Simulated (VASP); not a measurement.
**Geometry relaxation of Si (part 1 of 2)**

The run: geometry relaxation of Si (Fd-3m, 2 atoms in the cell). Method and program: Kohn-Sham DFT of a periodic cell, PBEsol with rVV10, VASP PAW PBE potentials, recommended, no spin polarisation (VASP 6.6.1).

The structure derives from a Materials Project entry.

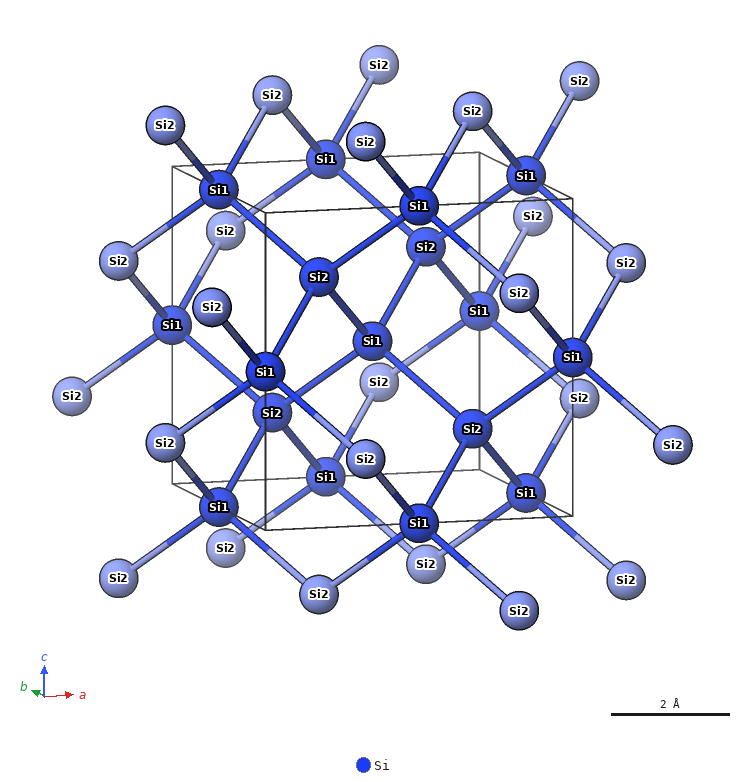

**Figure 1.** The structure as given in the input (ball-and-stick view of the cell 4 times as large as that of the calculation, set on its symmetry axes, seen slightly off an axis; neighbours outside the cell are drawn fainter; atoms are numbered from 1 in the order of the input).

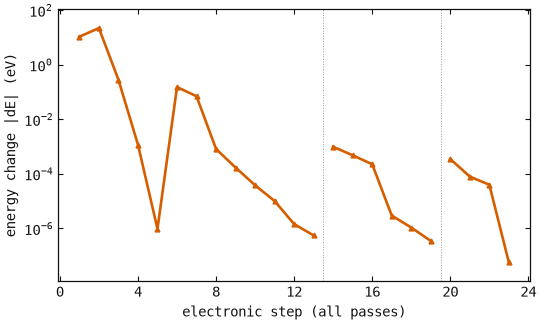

**Figure 2.** Convergence of the self-consistent field: energy change |dE| against the electronic step. Each stretch between dotted lines is the SCF of one geometry step of a relaxation. The 3 ionic steps take 4 to 13 electronic steps each. The density is held fixed in the first few steps, and dE rises again when its update begins.

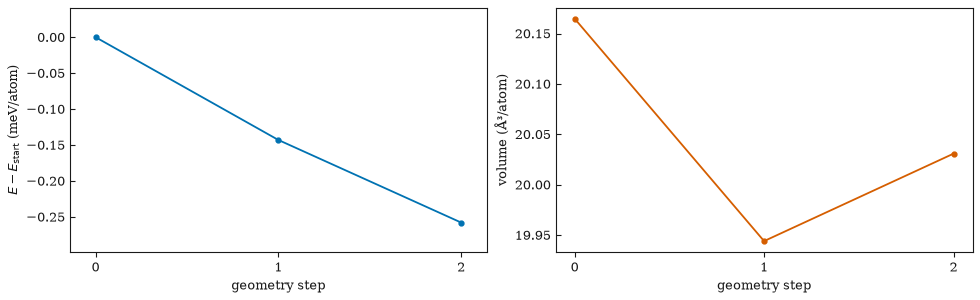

**Figure 3.** Progress of the relaxation, step by step (steps are counted from 0). No atom moves by more than 0.005 Å relative to the cell. The volume changes by −0.7 %, with a = b = c 5.444 → 5.432 Å (−0.2 %). Distances before and after: Si1–Si2 2.357 → 2.352 Å. The space group stays Fd-3m (No. 227). After 2 geometry steps the energy has fallen by 0.3 meV per atom. All forces vanish by symmetry, so only the cell relaxes. (Atoms are counted from 1 in the order of the input.)

The input and output of the run follow.

**INCAR**
```
SYSTEM = Si
PREC = Accurate
ENCUT = 600
EDIFF = 1E-6
ISMEAR = -1
SIGMA = 0.05
LREAL = .False.
LASPH = .True.
NELM = 60
ALGO = Fast
ISIF = 3
LWAVE = .False.
LCHARG = .False.
GGA = PS
LUSE_VDW = .True.
IVDW_NL = 2
BPARAM = 20.0
CPARAM = 0.0093
IBRION = 2
NSW = 60
EDIFFG = -0.01
```

**KPOINTS**
```
Automatic mesh
0
Gamma
  8 8 8
  0 0 0
```

**POSCAR**
```
Si
1.0
    0.0000000000      2.7218511865      2.7218511865
    2.7218511865      0.0000000000      2.7218511865
    2.7218511865      2.7218511865      0.0000000000
Si
2
Direct
    0.5000000000      0.5000000000      0.5000000000
    0.7500000000      0.7500000000      0.7500000000
```

Launched with:
```bash
cat potpaw_PBE.64/Si/POTCAR > POTCAR
mpirun -np 1 vasp_std > vasp.out
```

**OSZICAR**
```
N       E                     dE             d eps       ncg     rms          rms(c)
DAV:   1     0.106893403465E+02    0.10689E+02   -0.37054E+03   464   0.911E+02
DAV:   2    -0.113593958898E+02   -0.22049E+02   -0.21461E+02   744   0.911E+01
DAV:   3    -0.116415119505E+02   -0.28212E+00   -0.28212E+00   592   0.133E+01
DAV:   4    -0.116426874518E+02   -0.11755E-02   -0.11755E-02   760   0.953E-01
DAV:   5    -0.116426884206E+02   -0.96881E-06   -0.96907E-06   592   0.229E-02    0.493E+00
RMM:   6    -0.114905340474E+02    0.15215E+00   -0.54674E-02   464   0.142E+00    0.296E+00
RMM:   7    -0.114204919935E+02    0.70042E-01   -0.11835E-01   472   0.219E+00    0.184E-01
RMM:   8    -0.114213132341E+02   -0.82124E-03   -0.81401E-03   464   0.722E-01    0.814E-02
RMM:   9    -0.114214840794E+02   -0.17085E-03   -0.18758E-03   465   0.328E-01    0.885E-02
RMM:  10    -0.114215224326E+02   -0.38353E-04   -0.39558E-04   465   0.171E-01    0.164E-02
RMM:  11    -0.114215325693E+02   -0.10137E-04   -0.10338E-04   468   0.896E-02    0.178E-02
RMM:  12    -0.114215340169E+02   -0.14476E-05   -0.14152E-05   446   0.356E-02    0.237E-02
RMM:  13    -0.114215334623E+02    0.55461E-06   -0.44745E-06   398   0.197E-02
   1 F= -.11421533E+02 E0= -.11421495E+02  d E =-.114215E+02
       N       E                     dE             d eps       ncg     rms          rms(c)
DAV:   1    -0.114225202733E+02   -0.98626E-03   -0.26755E-02   608   0.942E-01    0.137E-01
RMM:   2    -0.114220408530E+02    0.47942E-03   -0.28346E-04   464   0.134E-01    0.791E-02
RMM:   3    -0.114218151313E+02    0.22572E-03   -0.34904E-04   464   0.120E-01    0.170E-02
RMM:   4    -0.114218180905E+02   -0.29592E-05   -0.27832E-05   464   0.477E-02    0.196E-02
RMM:   5    -0.114218191716E+02   -0.10811E-05   -0.35386E-06   425   0.184E-02    0.800E-03
RMM:   6    -0.114218195201E+02   -0.34851E-06   -0.70890E-07   311   0.804E-03
   2 F= -.11421820E+02 E0= -.11421775E+02  d E =-.286058E-03
       N       E                     dE             d eps       ncg     rms          rms(c)
DAV:   1    -0.114221689891E+02   -0.34982E-03   -0.41576E-03   600   0.370E-01    0.597E-02
RMM:   2    -0.114220894119E+02    0.79577E-04   -0.46437E-05   464   0.545E-02    0.347E-02
RMM:   3    -0.114220494811E+02    0.39931E-04   -0.56964E-05   464   0.486E-02    0.595E-03
RMM:   4    -0.114220494243E+02    0.56856E-07   -0.44730E-06   464   0.191E-02
   3 F= -.11422049E+02 E0= -.11422007E+02  d E =-.515962E-03
```

**Parts of OUTCAR**
```
SYSTEM = Si
   PREC = Accurate
   ENCUT = 600
   EDIFF = 1E-6
   ISMEAR = -1
   LREAL = .False.
   LASPH = .True.
   NELM = 60
   ISIF = 3
   GGA = PS
   IVDW_NL = 2
   BPARAM = 20.0
   IBRION = 2
   NSW = 60
   EDIFFG = -0.01

 ion  position               nearest neighbor table
   1  0.500  0.500  0.500-   2 2.36   2 2.36   2 2.36   2 2.36
   2  0.750  0.750  0.750-   1 2.36   1 2.36   1 2.36   1 2.36

  LATTYP: Found a face centered cubic cell.
 ALAT       =     5.4437023730

  Lattice vectors:

 A1 = (   0.0000000000,   2.7218511865,   2.7218511865)
 A2 = (   2.7218511865,   0.0000000000,   2.7218511865)
 A3 = (   2.7218511865,   2.7218511865,   0.0000000000)

Analysis of symmetry for initial positions (statically):
=====================================================================
 Subroutine PRICEL returns:
 Original cell was already a primitive cell.

 Routine SETGRP: Setting up the symmetry group for a
 face centered cubic supercell.

 Subroutine GETGRP returns: Found 48 space group operations
 (whereof 24 operations were pure point group operations)
 out of a pool of 48 trial point group operations.

The static configuration has the point symmetry T_d .
 The point group associated with its full space group is O_h .

Analysis of symmetry for dynamics (positions and initial velocities):
=====================================================================
 Subroutine PRICEL returns:
 Original cell was already a primitive cell.

 Routine SETGRP: Setting up the symmetry group for a
 face centered cubic supercell.

 Subroutine GETGRP returns: Found 48 space group operations
 (whereof 24 operations were pure point group operations)
 out of a pool of 48 trial point group operations.

The dynamic configuration has the point symmetry T_d .
 The point group associated with its full space group is O_h .

 Subroutine INISYM returns: Found 48 space group operations
 (whereof 24 operations are pure point group operations),
 and found     1 'primitive' translations

----------------------------------------------------------------------------------------

                                     Primitive cell

  volume of cell :      40.3295

  direct lattice vectors                    reciprocal lattice vectors
     0.000000000  2.721851186  2.721851186    -0.183698507  0.183698507  0.183698507
     2.721851186  0.000000000  2.721851186     0.183698507 -0.183698507  0.183698507
     2.721851186  2.721851186  0.000000000     0.183698507  0.183698507 -0.183698507

  length of vectors
     3.849278863  3.849278863  3.849278863     0.318175148  0.318175148  0.318175148

  position of ions in fractional coordinates (direct lattice)
     0.500000000  0.500000000  0.500000000
     0.750000000  0.750000000  0.750000000

  ion indices of the primitive-cell ions
   primitive index   ion index
                 1           1
                 2           2

----------------------------------------------------------------------------------------

 KPOINTS: Automatic mesh

Automatic generation of k-mesh.
 Grid dimensions read from file:
 generate k-points for:    8    8    8

 Generating k-lattice:

  Cartesian coordinates                     Fractional coordinates (reciprocal lattice)
    -0.022962313  0.022962313  0.022962313     0.125000000  0.000000000  0.000000000
     0.022962313 -0.022962313  0.022962313     0.000000000  0.125000000  0.000000000
     0.022962313  0.022962313 -0.022962313     0.000000000  0.000000000  0.125000000

  Length of vectors
     0.039771893  0.039771893  0.039771893

  Shift w.r.t. Gamma in fractional coordinates (k-lattice)
     0.000000000  0.000000000  0.000000000

 Subroutine IBZKPT returns following result:
 ===========================================

 Found     29 irreducible k-points:

 Following reciprocal coordinates:
            Coordinates               Weight
  0.000000  0.000000  0.000000      1.000000
  0.125000  0.000000  0.000000      8.000000
  0.250000  0.000000  0.000000      8.000000
  0.375000  0.000000  0.000000      8.000000
  0.500000  0.000000  0.000000      4.000000
  0.125000  0.125000  0.000000      6.000000
  0.250000  0.125000  0.000000     24.000000
  0.375000  0.125000  0.000000     24.000000
  0.500000  0.125000  0.000000     24.000000
 -0.375000  0.125000  0.000000     24.000000
 -0.250000  0.125000  0.000000     24.000000
 -0.125000  0.125000  0.000000     12.000000
  0.250000  0.250000  0.000000      6.000000
  0.375000  0.250000  0.000000     24.000000
  0.500000  0.250000  0.000000     24.000000
 -0.375000  0.250000  0.000000     24.000000
 -0.250000  0.250000  0.000000     12.000000
  0.375000  0.375000  0.000000      6.000000
  0.500000  0.375000  0.000000     24.000000
 -0.375000  0.375000  0.000000     12.000000
  0.500000  0.500000  0.000000      3.000000
  0.375000  0.250000  0.125000     24.000000
  0.500000  0.250000  0.125000     48.000000
 -0.375000  0.250000  0.125000     24.000000
 [... further k-points ...]
   k-points           NKPTS =     29   k-points in BZ     NKDIM =     29   number of bands    NBANDS=      8
   number of dos      NEDOS =    301   number of ions     NIONS =      2
   total plane-waves  NPLWV =  32768
   dimension x,y,z NGX =    32 NGY =   32 NGZ =   32
   dimension x,y,z NGXF=    64 NGYF=   64 NGZF=   64
   ions per type =               2
   NGX,Y,Z   is equivalent  to a cutoff of  13.82, 13.82, 13.82 a.u.
   NGXF,Y,Z  is equivalent  to a cutoff of  27.64, 27.64, 27.64 a.u.
 SYSTEM =  Si
   PREC   = accura    normal or accurate (medium, high low for compatibility)
   ISTART =      0    job   : 0-new  1-cont  2-samecut
   ICHARG =      2    charge: 1-file 2-atom 10-const
   ISPIN  =      1    spin polarized calculation?
   LNONCOLLINEAR =      F non collinear calculations
   LSORBIT =      F    spin-orbit coupling
   LASPH  =      T    aspherical Exc in radial PAW
   ENCUT  =  600.0 eV  44.10 Ry    6.64 a.u.   7.69  7.69  7.69*2*pi/ulx,y,z
   NELM   =     60;   NELMIN=  2; NELMDL= -5     # of ELM steps
   EDIFF  = 0.1E-05   stopping-criterion for ELM
   LREAL  =      F    real-space projection
   EDIFFG = -.1E-01   stopping-criterion for IOM
   NSW    =     60    number of steps for IOM
   IBRION =      2    ionic relax: 0-MD 1-quasi-New 2-CG
   NFREE  =      1    steps in history (QN), initial steepest desc. (CG)
   ISIF   =      3    stress and relaxation
   ISYM   =      2    0-nonsym 1-usesym 2-fastsym
   POTIM  = 0.5000    time-step for ionic-motion
   TEBEG  =    0.0;   TEEND  =   0.0 temperature during run
   PSTRESS=    0.0 pullay stress
   NELECT =       8.0000    total number of electrons
   NUPDOWN=      -1.0000    fix difference up-down
   EMIN   =  10.00;   EMAX   =-10.00  energy-range for DOS
   EFERMI =   0.00;   METHOD = LEGACY
   ISMEAR =    -1;   SIGMA  =   0.05  broadening in eV -4-tet -1-fermi 0-gaus
   EFERMI_NEDOS =   21; number of points for ismear=-14 and -15
   IALGO  =     68    algorithm
   IMIX   =      4    mixing-type and parameters
     AMIX     =   0.40;   BMIX     =  1.00
     AMIX_MAG =   1.60;   BMIX_MAG =  1.00
  volume/ion in A,a.u.               =      20.16       136.08
  Fermi-wavevector in a.u.,A,eV,Ry     =   0.954766  1.804247 12.402783  0.911579
  Thomas-Fermi vector in A             =   2.083543
   LORBIT       =      0    0 simple, 1 ext, 2 COOP (PROOUT), +10 PAW based schemes
   GGA     = PS    functional components
   LHFCALC =     F    Hartree Fock is set to
   AEXX    =    0.0000 exact exchange contribution
```
